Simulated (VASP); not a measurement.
# MnGa4: the relaxed cell at several levels, part 4 of 5

Aim: relax MnGa4 with several functionals and dispersion schemes, and compare the cells. The start is a computed cell from the Materials Project.

VASP 6.6.1, plane waves and PAW; the level of theory is named at each step.

Still holding for the runs below: The k-mesh is coarse for a metal.

So far. Step 5 (The orders side by side): The session goes on in the lowest magnetic state found: ferromagnetic. The next one lies 0.4 meV an atom higher. Differences this small don't decide the order on unrelaxed cells. Step 6 (Relaxation with LDA): It ends with forces that vanish by symmetry and a pressure of 0.07 GPa. The conventional cell has a = 5.450 Å. The moments are lost on the way, which shrinks a magnet's cell; a magnetic solution may have been missed.

## Step 7: Relaxation with PBEsol

This step: PBEsol, spin-polarised from a ferromagnetic start; plane waves and PAW (Mn_pv, Ga_d) (VASP 6.6.1).

PBEsol restores the gradient expansion of exchange and is tuned for the cells of solids.

Contents of INCAR:

```
SYSTEM = MnGa4
PREC = Accurate
ENCUT = 520
EDIFF = 1E-06
NELM = 100
ISMEAR = -1
SIGMA = 0.05
LREAL = .FALSE.
ALGO = Normal
GGA = PS
NBANDS = 43
ISPIN = 2
MAGMOM = 0.37 -0.01 -0.01 -0.01 -0.01
LASPH = .TRUE.
LMAXMIX = 4
LORBIT = 11
LWAVE = .FALSE.
LCHARG = .FALSE.
KPAR = 8
IBRION = 2
NSW = 60
ISIF = 3
EDIFFG = -0.01
```

Contents of POSCAR:

```
MnGa4
1.0
   -2.7718643900      2.7718643900      2.7718643900
    2.7718643900     -2.7718643900      2.7718643900
    2.7718643900      2.7718643900     -2.7718643900
Mn Ga
1 4
Direct
    0.0000000000      0.0000000000      0.0000000000
    0.0000000000      0.0000000000      0.5000000000
    0.0000000000      0.5000000000      0.0000000000
    0.5000000000      0.0000000000      0.0000000000
    0.5000000000      0.5000000000      0.5000000000
```

Contents of KPOINTS:

```
Automatic mesh
0
Gamma
6 6 6
0 0 0
```

The projector-augmented-wave data sets are Mn_pv and Ga_d (PBE family, release 64).

Launch:

```sh
mpirun -np 8 vasp_std
```

What it wrote:

```text
[banner, memory and clock lines left out]
running    8 mpi-ranks, on    1 nodes
 distrk:  each k-point on    1 cores,    8 groups
 distr:  one band on    1 cores,    1 groups

 POSCAR found type information on POSCAR MnGa
 POSCAR found :  2 types and       5 ions
 [... a notice as in an earlier step ...]

 [... a notice as in an earlier step ...]

 LDA part: xc-table for (Slater+PW92), standard interpolation
 POSCAR, INCAR and KPOINTS ok, starting setup
 FFT: planning ... GRIDC
 FFT: planning ... GRID_SOFT
 FFT: planning ... GRID
 WAVECAR not read
 entering main loop
       N       E                     dE             d eps       ncg     rms          rms(c)
DAV:   1     0.578344165286E+03    0.57834E+03   -0.31131E+04  2988   0.280E+03
DAV:   2     0.579499697140E+02   -0.52039E+03   -0.49715E+03  2768   0.620E+02
DAV:   3    -0.223957283953E+02   -0.80346E+02   -0.77672E+02  3074   0.190E+02
DAV:   4    -0.258022544560E+02   -0.34065E+01   -0.33735E+01  3321   0.430E+01
DAV:   5    -0.258876938285E+02   -0.85439E-01   -0.85364E-01  3659   0.642E+00    0.140E+01
DAV:   6    -0.305696015785E+02   -0.46819E+01   -0.19678E+01  2876   0.322E+01    0.251E+01
DAV:   7    -0.242464651381E+02    0.63231E+01   -0.10221E+01  2895   0.294E+01    0.367E+00
DAV:   8    -0.240783048934E+02    0.16816E+00   -0.10322E+00  3115   0.572E+00    0.138E+00
DAV:   9    -0.240697314218E+02    0.85735E-02   -0.99769E-02  3137   0.230E+00    0.103E+00
DAV:  10    -0.240727248701E+02   -0.29934E-02   -0.98353E-03  3442   0.729E-01    0.541E-01
DAV:  11    -0.240753187295E+02   -0.25939E-02   -0.37622E-03  3163   0.375E-01    0.234E-01
DAV:  12    -0.240764285077E+02   -0.11098E-02   -0.24915E-03  3085   0.285E-01    0.736E-02
DAV:  13    -0.240765275372E+02   -0.99029E-04   -0.41960E-04  3161   0.927E-02    0.348E-02
DAV:  14    -0.240765358545E+02   -0.83173E-05   -0.31342E-05  3240   0.323E-02    0.144E-02
DAV:  15    -0.240765367446E+02   -0.89009E-06   -0.26272E-06  2382   0.108E-02
   1 F= -.24076537E+02 E0= -.24069382E+02  d E =-.240765E+02  mag=     0.4483
 curvature:   0.00 expect dE= 0.000E+00 dE for cont linesearch  0.000E+00
 trial: gam= 0.00000 g(F)=  0.123E-57 g(S)=  0.276E-01 ort = 0.000E+00 (trialstep = 0.100E+01)
 search vector abs. value=  0.276E-01
 bond charge predicted
       N       E                     dE             d eps       ncg     rms          rms(c)
DAV:   1    -0.251197581541E+02   -0.10432E+01   -0.90770E+00  2932   0.333E+01    0.989E+00
DAV:   2    -0.302262800908E+02   -0.51065E+01   -0.15377E+01  2858   0.299E+01    0.256E+01
DAV:   3    -0.241053390467E+02    0.61209E+01   -0.85478E+00  2892   0.277E+01    0.216E+00
DAV:   4    -0.241024272437E+02    0.29118E-02   -0.70708E-01  3224   0.401E+00    0.123E+00
DAV:   5    -0.240842388894E+02    0.18188E-01   -0.37366E-02  3186   0.137E+00    0.738E-01
DAV:   6    -0.240824727616E+02    0.17661E-02   -0.37859E-03  3359   0.441E-01    0.291E-01
DAV:   7    -0.240822121562E+02    0.26061E-03   -0.79779E-04  3576   0.189E-01    0.765E-02
DAV:   8    -0.240822132033E+02   -0.10470E-05   -0.33277E-04  3000   0.108E-01    0.278E-02
DAV:   9    -0.240822172852E+02   -0.40819E-05   -0.37471E-05  3470   0.488E-02    0.104E-02
DAV:  10    -0.240822192388E+02   -0.19536E-05   -0.39115E-06  2325   0.139E-02    0.762E-03
DAV:  11    -0.240822194635E+02   -0.22466E-06   -0.45463E-07  1583   0.488E-03
   2 F= -.24082219E+02 E0= -.24075263E+02  d E =-.568272E-02  mag=     0.4178
 trial-energy change:   -0.005683  1 .order   -0.005800   -0.027577    0.015976
 step:   0.6294(harm=  0.6332)  dis= 0.00000  next Energy=   -24.085186 (dE=-0.865E-02)
 bond charge predicted
       N       E                     dE             d eps       ncg     rms          rms(c)
DAV:   1    -0.242284111085E+02   -0.14619E+00   -0.12800E+00  2916   0.130E+01    0.362E+00
DAV:   2    -0.249898260627E+02   -0.76141E+00   -0.20641E+00  2946   0.115E+01    0.105E+01
DAV:   3    -0.240928308432E+02    0.89700E+00   -0.12671E+00  2954   0.850E+00    0.793E-01
DAV:   4    -0.240867124947E+02    0.61183E-02   -0.55216E-02  3227   0.155E+00    0.273E-01
DAV:   5    -0.240854318761E+02    0.12806E-02   -0.28651E-03  2869   0.485E-01    0.107E-01
DAV:   6    -0.240852275327E+02    0.20434E-03   -0.34914E-04  3630   0.154E-01    0.420E-02
DAV:   7    -0.240852235647E+02    0.39680E-05   -0.25539E-05  3434   0.368E-02    0.165E-02
DAV:   8    -0.240852243869E+02   -0.82218E-06   -0.22220E-06  2132   0.876E-03
   3 F= -.24085224E+02 E0= -.24078214E+02  d E =-.868764E-02  mag=     0.4284
 curvature:  -0.32 expect dE=-0.106E-05 dE for cont linesearch -0.106E-05
 trial: gam= 0.00000 g(F)=  0.199E-57 g(S)=  0.334E-05 ort =-0.303E-03 (trialstep = 0.926E+00)
 search vector abs. value=  0.334E-05
 reached required accuracy - stopping structural energy minimisation
```

It took 76 s on 8 MPI ranks of AMD EPYC 7R43, shared host; peak memory 2.4 GiB.

Parts of OUTCAR (step 7):

```text
   NELECT =      65.0000    total number of electrons

 E-fermi :   6.3331

 spin component 1
 k-point     1 :       0.0000    0.0000    0.0000
  band No.  band energies     occupation
    ...
     31       4.8895      1.00000
     32       4.8895      1.00000
     33       5.1475      1.00000
     34       5.1475      1.00000
     35       5.1475      1.00000
     36       7.7774      0.00000
     37       7.7774      0.00000
     38       7.7774      0.00000
     39       9.9914      0.00000
     40      10.5849      0.00000
    ...

 k-point     2 :       0.1667    0.0000    0.0000
  band No.  band energies     occupation
    ...
     31       4.3819      1.00000
     32       4.5619      1.00000
     33       5.6555      1.00000
     34       5.8443      0.99994
     35       5.9230      0.99973
     36       8.0553      0.00000
     37       8.2720      0.00000
     38       8.4416      0.00000
     39      10.8646      0.00000
     40      11.1311      0.00000
    ...

  Total        0.0107345      0.0107345      0.0107345      0.0000000     -0.0000000      0.0000000
  in kB        0.2055245      0.2055245      0.2055245      0.0000000     -0.0000000      0.0000000
  external PRESSURE =       0.2055245 kB  Pullay stress =       0.0000000 kB

 POSITION                                       TOTAL-FORCE (eV/Angst)
 -----------------------------------------------------------------------------------
      0.00000     -0.00000      0.00000        -0.000000      0.000000     -0.000000
      1.37772      1.37772     -1.37772         0.000000      0.000000      0.000000
      1.37772     -1.37772      1.37772         0.000000     -0.000000      0.000000
     -1.37772      1.37772      1.37772        -0.000000     -0.000000      0.000000
      1.37772      1.37772      1.37772        -0.000000     -0.000000     -0.000000
 -----------------------------------------------------------------------------------
    total drift:                               -0.000000     -0.000000      0.000000

  FREE ENERGIE OF THE ION-ELECTRON SYSTEM (eV)
  ---------------------------------------------------
  free  energy   TOTEN  =       -24.0852243869 eV

  energy  without entropy=      -24.0712027751  energy(sigma->0) =      -24.07821358

 magnetization (x)
# of ion       s       p       d       tot
------------------------------------------
    1        0.001   0.000   0.515   0.517
    2       -0.006  -0.012  -0.001  -0.019
    3       -0.006  -0.012  -0.001  -0.019
    4       -0.006  -0.012  -0.001  -0.019
    5       -0.006  -0.012  -0.001  -0.019
--------------------------------------------------
tot         -0.023  -0.048   0.510   0.440

[... 8 parts as in an earlier step ...]

[... 15 further parts left out ...]
```

The magnetic order is the lowest of the few collinear ones that converged above; longer or canted patterns were not tried. Experiment finds antiferromagnetic order in this phase (below 393 K, arxiv:1802.03256), so this ferromagnetic run describes another state. The PAW data sets were made with PBE, which is usual practice but a small mismatch for other functionals.

Relaxation path:

```tsv
step	energy less that of the first step (eV)	largest force (eV/Å)	pressure (GPa)	volume (Å³)
1	0.0000	0.0000	-1.84	85.19
2	-0.0057	0.0000	1.09	82.80
3	-0.0087	0.0000	0.02	83.68
```

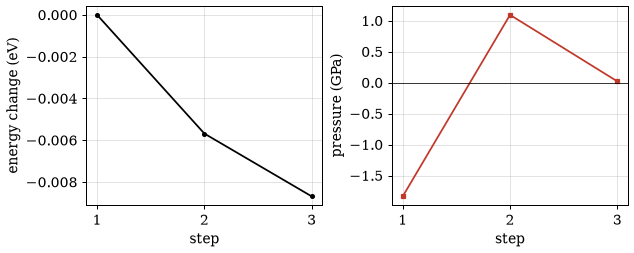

Energy and pressure along the relaxation.

```tsv
conventional cell, symmetrised	before	after	change
a (Å)	5.544	5.511	-0.6 %
b (Å)	5.544	5.511	-0.6 %
c (Å)	5.544	5.511	-0.6 %
volume (Å³/atom)	17.04	16.74	-1.8 %
```

The relaxed structure:

```xyz
5
Lattice="-2.7554 2.7554 2.7554 2.7554 -2.7554 2.7554 2.7554 2.7554 -2.7554" Properties=species:S:1:pos:R:3 pbc="T T T"
Mn    0.0000    0.0000    0.0000
Ga    1.3777    1.3777   -1.3777
Ga    1.3777   -1.3777    1.3777
Ga   -1.3777    1.3777    1.3777
Ga    1.3777    1.3777    1.3777
```

This step gave:

| Property | Result |
| --- | --- |
| free energy (TOTEN) | -24.09 eV |
| energy at zero smearing | -24.08 eV |
| Fermi energy | 6.333 eV |
| pressure | 0.02055 GPa |
| moment of the cell, from the last line of the log | 0.4284 μB |
| SCF cycles over all ionic steps | 34 |

Spin moment in the PAW sphere by atom:

```tsv
atom	spin moment in the PAW sphere (μB)
Mn1	0.517
Ga2	-0.019
Ga3	-0.019
Ga4	-0.019
Ga5	-0.019
```

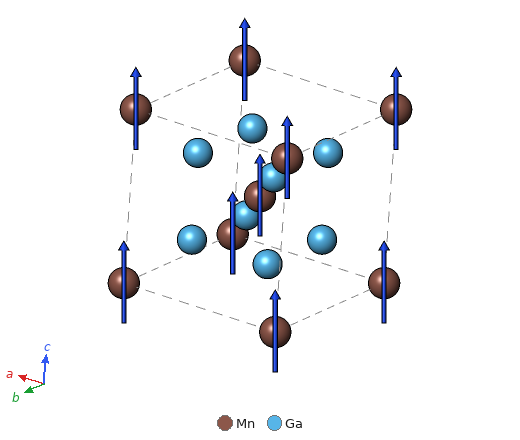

Spin moment in the PAW sphere as arrows, the longest 0.517 μB. Up and down stand for the sign. Arrows give size and sign along the axis of quantisation, drawn up and down the page. Some periodic images of atoms are drawn too.

It ends at 16.74 Å³/atom, -1.8 % from the start, with 0.02 GPa left. The conventional cell has a = 5.511 Å. The largest moment is 0.52 μB.

## Step 8: Relaxation with r2SCAN

This step: r2SCAN, spin-polarised from a ferromagnetic start; plane waves and PAW (Mn_pv, Ga_d) (VASP 6.6.1).

r2SCAN adds the kinetic-energy density, costs more than a GGA and is run with LASPH.

INCAR, as its differences from that of step 7:

```diff
@@ -9,3 +9,4 @@
 ALGO = Normal
-GGA = PS
+METAGGA = R2SCAN
+LASPH = .TRUE.
 NBANDS = 43
@@ -13,3 +14,2 @@
 MAGMOM = 0.37 -0.01 -0.01 -0.01 -0.01
-LASPH = .TRUE.
 LMAXMIX = 4
```

POSCAR is that of step 7.

KPOINTS is that of step 7.

Launch:

```sh
mpirun -np 8 vasp_std
```

What it wrote:

```text
[banner, memory and clock lines left out]
running    8 mpi-ranks, on    1 nodes
[...]
[... a notice as in an earlier step ...]

 [... a notice as in an earlier step ...]

 LDA part: xc-table for (None), standard interpolation
 POSCAR, INCAR and KPOINTS ok, starting setup
[...]
entering main loop
       N       E                     dE             d eps       ncg     rms          rms(c)
DAV:   1     0.553352669416E+03    0.55335E+03   -0.32011E+04  2969   0.289E+03
DAV:   2     0.172582830159E+02   -0.53609E+03   -0.51221E+03  2768   0.642E+02
DAV:   3    -0.661280016505E+02   -0.83386E+02   -0.80582E+02  3055   0.195E+02
DAV:   4    -0.697258733194E+02   -0.35979E+01   -0.35662E+01  3329   0.445E+01
[...]
DAV:  17    -0.611337958758E+02    0.24002E-05   -0.73590E-06  2635   0.169E-02    0.553E-03
DAV:  18    -0.611337977453E+02   -0.18695E-05   -0.10639E-06  1979   0.700E-03    0.255E-03
DAV:  19    -0.611337985124E+02   -0.76706E-06   -0.72868E-08  1565   0.255E-03
[...]
DAV:  10    -0.611338180673E+02   -0.59537E-06   -0.16843E-07  1463   0.318E-03
   2 F= -.61133818E+02 E0= -.61125046E+02  d E =-.195550E-04  mag=     0.8344
 trial-energy change:   -0.000020  1 .order   -0.000107   -0.000525    0.000311
 step:   0.4717(harm=  0.6277)  dis= 0.00000  next Energy=   -61.133913 (dE=-0.115E-03)
[...]
N       E                     dE             d eps       ncg     rms          rms(c)
DAV:   1    -0.611388848341E+02   -0.50674E-02   -0.46355E-02  2902   0.247E+00    0.651E-01
DAV:   2    -0.611549035413E+02   -0.16019E-01   -0.47939E-02  2901   0.194E+00    0.151E+00
DAV:   3    -0.611336552018E+02    0.21248E-01   -0.26529E-02  2888   0.152E+00    0.139E-01
DAV:   4    -0.611339813585E+02   -0.32616E-03   -0.17275E-03  3088   0.285E-01    0.415E-02
[...]
DAV:   8    -0.611339091244E+02    0.37513E-05   -0.20865E-07  1492   0.442E-03    0.113E-03
DAV:   9    -0.611339067715E+02    0.23530E-05   -0.15136E-07  1439   0.296E-03    0.686E-04
DAV:  10    -0.611339059609E+02    0.81052E-06   -0.50218E-08  1424   0.182E-03
   3 F= -.61133906E+02 E0= -.61125105E+02  d E =-.107449E-03  mag=     0.8316
[...]
reached required accuracy - stopping structural energy minimisation
```

Run time: 4.2 min. Hardware: 8 MPI ranks; peak memory 2.5 GiB.

From OUTCAR (step 8):

```text
  Total        0.0302716      0.0302716      0.0302716      0.0000000      0.0000000     -0.0000000
  in kB        0.5682928      0.5682928      0.5682928      0.0000000      0.0000000     -0.0000000
  external PRESSURE =       0.5682928 kB  Pullay stress =       0.0000000 kB

 POSITION                                       TOTAL-FORCE (eV/Angst)
 -----------------------------------------------------------------------------------
      0.00000      0.00000      0.00000         0.000000      0.000000     -0.000000
      1.38678      1.38678     -1.38678        -0.000000      0.000000      0.000000
      1.38678     -1.38678      1.38678        -0.000000     -0.000000     -0.000000
     -1.38678      1.38678      1.38678         0.000000      0.000000      0.000000
      1.38678      1.38678      1.38678         0.000000     -0.000000      0.000000
 -----------------------------------------------------------------------------------
    total drift:                               -0.000000     -0.000000      0.000000

  FREE ENERGIE OF THE ION-ELECTRON SYSTEM (eV)
  ---------------------------------------------------
  free  energy   TOTEN  =       -61.1339059609 eV

  energy  without entropy=      -61.1163040598  energy(sigma->0) =      -61.12510501

 magnetization (x)
# of ion       s       p       d       tot
------------------------------------------
    1        0.004  -0.001   1.153   1.156
    2       -0.014  -0.037  -0.004  -0.055
    3       -0.014  -0.037  -0.004  -0.055
    4       -0.014  -0.037  -0.004  -0.055
    5       -0.014  -0.037  -0.004  -0.055
--------------------------------------------------
tot         -0.053  -0.150   1.137   0.934

[... 2 parts as in an earlier step ...]

[... 2 further parts left out ...]
[key lines of the parts left out:]
E-fermi :   6.1462
```

SCAN-type functionals tend to overstate the moments of itinerant magnets.

Little changed from the start: no atom moved by 0.005 Å and no cell edge by 0.1 %.

It ends at 17.07 Å³/atom, +0.2 % from the start, with 0.06 GPa left. The conventional cell has a = 5.547 Å. The largest moment is 1.16 μB.

## Step 9: Relaxation with r2SCAN + rVV10

This step: r2SCAN with rVV10, spin-polarised from a ferromagnetic start; plane waves and PAW (Mn_pv, Ga_d) (VASP 6.6.1).

LUSE_VDW switches on a nonlocal correlation term for dispersion.

INCAR, as its differences from that of step 8:

```diff
@@ -10,2 +10,6 @@
 METAGGA = R2SCAN
+LUSE_VDW = .TRUE.
+IVDW_NL = 2
+BPARAM = 11.95
+CPARAM = 0.0093
 LASPH = .TRUE.
```

POSCAR is that of step 8.

KPOINTS is that of step 8.

Launch:

```sh
mpirun -np 8 vasp_std
```

What it wrote:

```text
[banner, memory and clock lines left out]
running    8 mpi-ranks, on    1 nodes
[...]
[... a notice as in an earlier step ...]

|                                                                             |
|               ----> ADVICE to this user running VASP <----                  |
|                                                                             |
|     You have switched on vdW-DFT.                                           |
|     This routine was written and supplied by Jiri Klimes. We recommend      |
|     that you carefully read and cite the following publications:            |
|       J. Klimes, D.R. Bowler, A. Michelides                                 |
|          J. Phys.: Cond Matt. 22 022201 (2010)                              |
|       J. Klimes, D.R. Bowler, A. Michelides                                 |
|          Phys. Rev. B. 83, 195131 (2011)                                    |
|     and references therein.                                                 |
[...]
Total rVV10 correction in eV:      1.9284070    70.6803155
Total rVV10 correction in eV:      1.9284070    70.6803155
Total rVV10 correction in eV:      1.9284070    70.6803155
DAV:  10    -0.592018806275E+02   -0.29145E-06   -0.22625E-07  1436   0.345E-03
Total rVV10 correction in eV:      1.9284074    70.6803155
Total rVV10 correction in eV:      1.9284074    70.6803155
Total rVV10 correction in eV:      1.9284074    70.6803155
Total rVV10 correction in eV:      1.9284074    70.6803155
Total rVV10 correction in eV:      1.9284074    70.6803155
Total rVV10 correction in eV:      1.9284074    70.6803155
Total rVV10 correction in eV:      1.9284074    70.6803155
Total rVV10 correction in eV:      1.9284074    70.6803155
Total rVV10 correction in eV:      1.9284071    70.6803155
Total rVV10 correction in eV:      1.9284071    70.6803155
Total rVV10 correction in eV:      1.9284071    70.6803155
Total rVV10 correction in eV:      1.9284071    70.6803155
Total rVV10 correction in eV:      1.9284071    70.6803155
Total rVV10 correction in eV:      1.9284071    70.6803155
Total rVV10 correction in eV:      1.9284071    70.6803155
Total rVV10 correction in eV:      1.9284071    70.6803155
   3 F= -.59201881E+02 E0= -.59192973E+02  d E =-.199444E-02  mag=     0.8143
[...]
reached required accuracy - stopping structural energy minimisation
```

Wall time 9.4 min (8 MPI ranks); peak memory 3.8 GiB; 60 min of CPU time.

OUTCAR, selected parts (step 9):

```text
  Total        0.0265503      0.0265503      0.0265503      0.0000000     -0.0000000      0.0000000
  in kB        0.5037630      0.5037630      0.5037630      0.0000000     -0.0000000      0.0000000
  external PRESSURE =       0.5037630 kB  Pullay stress =       0.0000000 kB

 POSITION                                       TOTAL-FORCE (eV/Angst)
 -----------------------------------------------------------------------------------
      0.00000      0.00000     -0.00000         0.000000     -0.000000     -0.000000
      1.38187      1.38187     -1.38187         0.000000      0.000000     -0.000000
      1.38187     -1.38187      1.38187        -0.000000      0.000000      0.000000
     -1.38187      1.38187      1.38187        -0.000000     -0.000000      0.000000
      1.38187      1.38187      1.38187         0.000000      0.000000     -0.000000
 -----------------------------------------------------------------------------------
    total drift:                               -0.000000     -0.000000      0.000000

  FREE ENERGIE OF THE ION-ELECTRON SYSTEM (eV)
  ---------------------------------------------------
  free  energy   TOTEN  =       -59.2018806275 eV

  energy  without entropy=      -59.1840644152  energy(sigma->0) =      -59.19297252

 magnetization (x)
# of ion       s       p       d       tot
------------------------------------------
    1        0.004  -0.001   1.120   1.123
    2       -0.014  -0.036  -0.004  -0.053
    3       -0.014  -0.036  -0.004  -0.053
    4       -0.014  -0.036  -0.004  -0.053
    5       -0.014  -0.036  -0.004  -0.053
--------------------------------------------------
tot         -0.051  -0.144   1.104   0.909

[... 2 parts as in an earlier step ...]

[... 2 further parts left out ...]
[key lines of the parts left out:]
E-fermi :   6.2309
```

Relaxation path:

```tsv
step	energy less that of the first step (eV)	largest force (eV/Å)	pressure (GPa)	volume (Å³)
1	0.0000	0.0000	-0.82	85.19
2	-0.0016	0.0000	0.43	84.12
3	-0.0020	0.0000	0.05	84.44
```

```tsv
conventional cell, symmetrised	before	after	change
a (Å)	5.544	5.527	-0.3 %
b (Å)	5.544	5.527	-0.3 %
c (Å)	5.544	5.527	-0.3 %
volume (Å³/atom)	17.04	16.89	-0.9 %
```

The relaxed structure:

```xyz
5
Lattice="-2.7637 2.7637 2.7637 2.7637 -2.7637 2.7637 2.7637 2.7637 -2.7637" Properties=species:S:1:pos:R:3 pbc="T T T"
Mn    0.0000    0.0000    0.0000
Ga    1.3819    1.3819   -1.3819
Ga    1.3819   -1.3819    1.3819
Ga   -1.3819    1.3819    1.3819
Ga    1.3819    1.3819    1.3819
```

It ends at 16.89 Å³/atom, -0.9 % from the start, with 0.05 GPa left. The conventional cell has a = 5.527 Å. The largest moment is 1.12 μB. Against plain r2SCAN, the dispersion term moves a by -0.4 %.

[end of part 4 of 5]

[Lines on the potential files, build, host, timing and source positions are cut from VASP's logs without a mark.]

[Logs are printed without paths, hosts, clocks, repeated set-up lines and the standing remarks that a program may print on its own settings, such as how far it seeks lower states.]

[Hosts, paths, dates, database ids (printed as entryN), source tags and the programs' standing remarks are cut or masked in the printed files.]

[A measured line is paired with the nearest computed mode of its activity, which favours agreement.]

[In band tables of VASP the shares of atoms and orbitals are scaled to a sum of 1 inside the atoms' spheres.]
